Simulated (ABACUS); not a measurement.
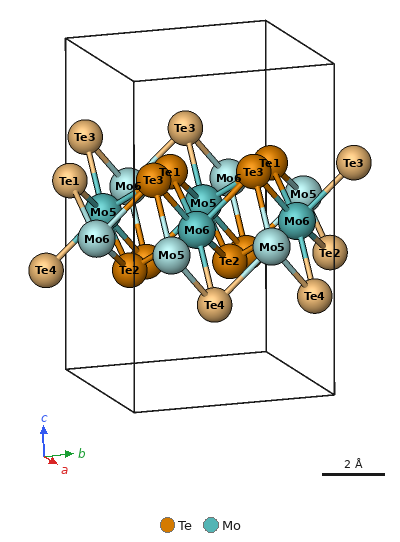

*The structure as given in the input (ball-and-stick view of the 1 × 2 repeat of the cell, with the vacuum cut short, seen slightly off an axis; neighbours outside the cell are drawn fainter; atoms are numbered from 1 in the order of the input). An atom can appear more than once, as a periodic image.*

**Run report: MoTe2, band-structure run (part 1 of 2)**

MoTe2 (P2₁/m, 6 atoms in the cell), computed with Kohn-Sham DFT of a periodic cell, LDA, PseudoDojo NC SR 0.4.1 LDA standard, no spin polarisation (ABACUS 3.10.1).

The structure derives from a Materials Project entry. It belongs to a series of runs on one base structure; here: bands on the converged density.

The input:
```
INPUT_PARAMETERS
suffix              Te2Mo
calculation         nscf
basis_type          pw
pseudo_dir          ./
symmetry            -1
dft_functional      pz
ecutwfc             83.0
pseudo_rcut         7
nspin               1
nbands              62
ks_solver           dav
smearing_method     fd
smearing_sigma      0.00367493
scf_thr             1e-08
scf_nmax            100
mixing_type         broyden
mixing_beta         0.7
init_chg            file
pw_diag_thr         1e-07
out_band            1
kpar                4
```

File STRU:
```
ATOMIC_SPECIES
Te 127.6000 Te.upf
Mo 95.9500 Mo.upf

LATTICE_CONSTANT
1.8897261246

LATTICE_VECTORS
6.3616090156 0.0000000000 0.0000000000
0.0000000000 3.4804030600 0.0000000000
-0.0857412231 0.0000000000 36.1758904685

ATOMIC_POSITIONS
Direct

Te
0.0
4
0.4292511000 0.7500000000 0.5407035800 1 1 1
0.5707489000 0.2500000000 0.4592964200 1 1 1
0.9208478700 0.2500000000 0.5565273200 1 1 1
0.0791521300 0.7500000000 0.4434726800 1 1 1

Mo
0.0
2
0.1813475600 0.2500000000 0.4974653700 1 1 1
0.8186524400 0.7500000000 0.5025346300 1 1 1
```

File KPT:
```
K_POINTS
14
Line
0.00000000 0.00000000 0.00000000 6 // G
0.00000000 0.00000000 0.50000000 6 // Y
-0.49979441 0.00000000 0.50673619 6 // H
-0.50000000 0.00000000 0.50000000 6 // C
-0.50000000 0.50000000 0.50000000 6 // E
-0.50020559 0.50000000 0.49326381 6 // M1
-0.50000000 0.50000000 0.00000000 6 // A
-0.50000000 0.00000000 0.00000000 6 // X
-0.50020559 0.00000000 0.49326381 1 // H1
-0.49979441 0.50000000 0.50673619 6 // M
0.00000000 0.50000000 0.50000000 6 // D
0.00000000 0.50000000 0.00000000 1 // Z
0.00000000 0.00000000 0.50000000 6 // Y
0.00000000 0.50000000 0.50000000 1 // D
```

Command:
```bash
OMP_NUM_THREADS=1 mpirun -np 4 abacus > log
```

Log:
```
ABACUS v3.10.1

               Atomic-orbital Based Ab-initio Computation at UStc

 ------------------------------------------------------------------------------------

 READING GENERAL INFORMATION
                           global_out_dir = OUT.Te2Mo/
                           global_in_card = INPUT
                               pseudo_dir = ./
                              orbital_dir =
                                    DSIZE = 4
                                    GSIZE = 1

 READING UNITCELL INFORMATION
                                    ntype = 2
                  lattice constant (Bohr) = 1.88973
              lattice constant (Angstrom) = 1

 READING ATOM TYPE 1
                               atom label = Te
                      L=0, number of zeta = 1
                      L=1, number of zeta = 1
                      L=2, number of zeta = 1
             number of atom for this type = 4

 READING ATOM TYPE 2
                               atom label = Mo
                      L=0, number of zeta = 1
                      L=1, number of zeta = 1
                      L=2, number of zeta = 1
             number of atom for this type = 2

                        TOTAL ATOM NUMBER = 6
DIRECT COORDINATES
    atom                   x                   y                   z     mag                  vx                  vy                  vz
taud_Te1            0.4292511000        0.7500000000        0.5407035800  0.0000        0.0000000000        0.0000000000        0.0000000000
taud_Te2            0.5707489000        0.2500000000        0.4592964200  0.0000        0.0000000000        0.0000000000        0.0000000000
taud_Te3            0.9208478700        0.2500000000        0.5565273200  0.0000        0.0000000000        0.0000000000        0.0000000000
taud_Te4            0.0791521300        0.7500000000        0.4434726800  0.0000        0.0000000000        0.0000000000        0.0000000000
taud_Mo1            0.1813475600        0.2500000000        0.4974653700  0.0000        0.0000000000        0.0000000000        0.0000000000
taud_Mo2            0.8186524400        0.7500000000        0.5025346300  0.0000        0.0000000000        0.0000000000        0.0000000000

                          Volume (Bohr^3) = 5405.21
                             Volume (A^3) = 800.968

 Lattice vectors: (Cartesian coordinate: in unit of a_0)
             +6.36161                  +0                  +0
                   +0             +3.4804                  +0
           -0.0857412                  +0            +36.1759
 Reciprocal vectors: (Cartesian coordinate: in unit of 2 pi/a_0)
            +0.157193                  -0        +0.000372566
                   -0           +0.287323                  -0
                   +0                  -0          +0.0276427
 The esolver type has been set to : ksdft_pw

                PAO radial cut off (Bohr) = 7

 Read in pseudopotential file is Te.upf
                     pseudopotential type = NC
          exchange-correlation functional = SLAPWNOGXNOGC
                 nonlocal core correction = 1
                        valence electrons = 16
                                     lmax = 2
                           number of zeta = 3
                     number of projectors = 6
                           L of projector = 0
                           L of projector = 0
                           L of projector = 1
                           L of projector = 1
                           L of projector = 2
                           L of projector = 2
 XC functional updated to : pz
          exchange-correlation functional = PZ
                PAO radial cut off (Bohr) = 7

 Read in pseudopotential file is Mo.upf
                     pseudopotential type = NC
          exchange-correlation functional = SLAPWNOGXNOGC
                 nonlocal core correction = 1
                        valence electrons = 14
                                     lmax = 2
                           number of zeta = 4
                     number of projectors = 6
                           L of projector = 0
                           L of projector = 0
                           L of projector = 1
                           L of projector = 1
                           L of projector = 2
                           L of projector = 2
 XC functional updated to : pz
          exchange-correlation functional = PZ
     initial pseudo atomic orbital number = 56

 SETUP THE ELECTRONS NUMBER
            electron number of element Te = 16
      total electron number of element Te = 64
            electron number of element Mo = 14
      total electron number of element Mo = 28
            AUTOSET number of electrons:  = 92
                           occupied bands = 46
                                   NBANDS = 62
                                   NLOCAL = 54

%%%%%%%%%%%%%%%%%%%%%%%%%%%%%%%%%%%%%%%%%%%%%%%%%%%%%%%%%%%%%%%%%%%%%%%%%%%%%%%%%%%%%%%%%%%%%%%%%%%%%%%%%%
 Warning: the number of valence electrons in pseudopotential > 6 for Te: [Kr] 4d10 5s2 5p4
 Warning: the number of valence electrons in pseudopotential > 6 for Mo: [Kr] 4d5 5s1
 Pseudopotentials with additional electrons can yield (more) accurate outcomes, but may be less efficient.
 If you're confident that your chosen pseudopotential is appropriate, you can safely ignore this warning.
%%%%%%%%%%%%%%%%%%%%%%%%%%%%%%%%%%%%%%%%%%%%%%%%%%%%%%%%%%%%%%%%%%%%%%%%%%%%%%%%%%%%%%%%%%%%%%%%%%%%%%%%%%

 SETUP THE PLANE WAVE BASIS
 energy cutoff for charge/potential (unit:Ry) = 332
            fft grid for charge/potential = [ 72, 40, 400 ]
                        fft grid division = [ 1, 1, 1 ]
        big fft grid for charge/potential = [ 72, 40, 400 ]
                                     nbxx = 1152000
                                     nrxx = 1152000

 SETUP PLANE WAVES FOR CHARGE/POTENTIAL
                    number of plane waves = 551981
                         number of sticks = 2087

 PARALLEL PW FOR CHARGE/POTENTIAL
     PROC   COLUMNS(POT)             PW
        1           2087         551981
 --------------- sum -------------------
        1           2087         551981
                            number of |g| = 143422
                                  max |g| = 30.0314
                                  min |g| = 0

----------- Double Check Mixing Parameters Begin ------------
mixing_type: broyden
mixing_beta: 0.7
mixing_gg0: 1
mixing_gg0_min: 0.1
mixing_ndim: 8
----------- Double Check Mixing Parameters End ------------

 SETUP K-POINTS
                                    nspin = 1
                                   nkstot = 69
K-POINTS DIRECT COORDINATES
 KPOINTS    DIRECT_X    DIRECT_Y    DIRECT_Z  WEIGHT
       1  0.00000000  0.00000000  0.00000000  1.0000
       2  0.00000000  0.00000000  0.08333333  1.0000
       3  0.00000000  0.00000000  0.16666667  1.0000
       4  0.00000000  0.00000000  0.25000000  1.0000
       5  0.00000000  0.00000000  0.33333333  1.0000
       6  0.00000000  0.00000000  0.41666667  1.0000
       7  0.00000000  0.00000000  0.50000000  1.0000
       8 -0.08329907  0.00000000  0.50112270  1.0000
       9 -0.16659814  0.00000000  0.50224540  1.0000
      10 -0.24989721  0.00000000  0.50336810  1.0000
      11 -0.33319627  0.00000000  0.50449079  1.0000
      12 -0.41649534  0.00000000  0.50561349  1.0000
      13 -0.49979441  0.00000000  0.50673619  1.0000
      14 -0.49982868  0.00000000  0.50561349  1.0000
      15 -0.49986294  0.00000000  0.50449079  1.0000
      16 -0.49989721  0.00000000  0.50336810  1.0000
      17 -0.49993147  0.00000000  0.50224540  1.0000
      18 -0.49996574  0.00000000  0.50112270  1.0000
      19 -0.50000000  0.00000000  0.50000000  1.0000
      20 -0.50000000  0.08333333  0.50000000  1.0000
      21 -0.50000000  0.16666667  0.50000000  1.0000
      22 -0.50000000  0.25000000  0.50000000  1.0000
      23 -0.50000000  0.33333333  0.50000000  1.0000
      24 -0.50000000  0.41666667  0.50000000  1.0000
      25 -0.50000000  0.50000000  0.50000000  1.0000
      26 -0.50003427  0.50000000  0.49887730  1.0000
      27 -0.50006853  0.50000000  0.49775460  1.0000
      28 -0.50010279  0.50000000  0.49663190  1.0000
      29 -0.50013706  0.50000000  0.49550921  1.0000
      30 -0.50017132  0.50000000  0.49438651  1.0000
[... 39 further k points ...]

           k-point number in this process = 18
       minimum distributed K point number = 17

[... K-POINTS CARTESIAN COORDINATES: 18 rows ...]

[... K-POINTS DIRECT COORDINATES: 18 rows ...]

 SETUP PLANE WAVES FOR WAVE FUNCTIONS
     energy cutoff for wavefunc (unit:Ry) = 83
              fft grid for wave functions = [ 72, 40, 400 ]
                    number of plane waves = 75253
                         number of sticks = 553

 PARALLEL PW FOR WAVE FUNCTIONS
     PROC   COLUMNS(POT)             PW
        1            553          75253
 --------------- sum -------------------
        1            553          75253

 SETUP NONLOCAL PSEUDOPOTENTIALS IN PLANE WAVE BASIS
 Te non-local projectors:
 projector 1 L=0
 projector 2 L=0
 projector 3 L=1
 projector 4 L=1
 projector 5 L=2
 projector 6 L=2
 Mo non-local projectors:
 projector 1 L=0
 projector 2 L=0
 projector 3 L=1
 projector 4 L=1
 projector 5 L=2
 projector 6 L=2
      TOTAL NUMBER OF NONLOCAL PROJECTORS = 108

 Init Non-Local PseudoPotential table :
 Init Non-Local-Pseudopotential done.

                                     npwx = 69151

 Make real space PAO into reciprocal space.
       max mesh points in Pseudopotential = 701
     dq(describe PAO in reciprocal space) = 0.01
                                    max q = 1098

 number of pseudo atomic orbitals for Te is 3
WARNING: norm of atomic wavefunction # 2 of atomic type Te is 0.999978, renormalized
WARNING: norm of atomic wavefunction # 3 of atomic type Te is 0.99879, renormalized

 number of pseudo atomic orbitals for Mo is 4
WARNING: norm of atomic wavefunction # 3 of atomic type Mo is 0.999108, renormalized
WARNING: norm of atomic wavefunction # 4 of atomic type Mo is 0.990139, renormalized

 -------------------------------------------
 NONSELF-CONSISTENT
 -------------------------------------------

                                 init_chg = file
 try to read charge from file
 Read in the charge density: OUT.Te2Mo//Te2Mo-CHARGE-DENSITY.restart

 PW ALGORITHM --------------- ION=   1  ELEC=   1--------------------------------

 k(1/69) Iter steps (avg)=25 threshold=1e-07

 k(2/69) Iter steps (avg)=25 threshold=1e-07
 k(3/69) Iter steps (avg)=23 threshold=1e-07
 k(4/69) Iter steps (avg)=24 threshold=1e-07
 k(5/69) Iter steps (avg)=25 threshold=1e-07
 k(6/69) Iter steps (avg)=24 threshold=1e-07
 k(7/69) Iter steps (avg)=24 threshold=1e-07
 k(8/69) Iter steps (avg)=25 threshold=1e-07
 k(9/69) Iter steps (avg)=26 threshold=1e-07

 k(10/69) Iter steps (avg)=26 threshold=1e-07

 k(11/69) Iter steps (avg)=25 threshold=1e-07
 k(12/69) Iter steps (avg)=27 threshold=1e-07
 k(13/69) Iter steps (avg)=26 threshold=1e-07
 k(14/69) Iter steps (avg)=26 threshold=1e-07
 k(15/69) Iter steps (avg)=26 threshold=1e-07
 k(16/69) Iter steps (avg)=26 threshold=1e-07
 k(17/69) Iter steps (avg)=26 threshold=1e-07
 k(18/69) Iter steps (avg)=26 threshold=1e-07
[... levels at 18 k points of this process ...]

 Density error is 0.00000000000
                          Error Threshold = 1.00000000000e-07
----------------------------------------------------------
     Energy           Rydberg                 eV
----------------------------------------------------------
 E_KohnSham     -1118.5206559022     -15218.2542509672
 E_KS(sigma->0) -1118.5197502209     -15218.2419285414
 E_Harris       -1118.5206559022     -15218.2542509672
 E_band         -179.5930946215      -2443.4894083054
 E_one_elec     -11484.6729568587    -156256.9918797863
 E_Hartree      5733.9885973633      78014.9171911689
 E_xc           -235.0863068386      -3198.5132947811
 E_Ewald        4867.2518217943      66222.3583772829
 E_entropy(-TS) -0.0018113625        -0.0246448517
 E_descf        0.0000000000         0.0000000000
 E_exx          0.0000000000         0.0000000000
 E_Fermi        -0.1130621120        -1.5382889511
----------------------------------------------------------

 charge density convergence is achieved
 final etot is -15218.254251 eV
 EFERMI = -1.5382889511 eV
```
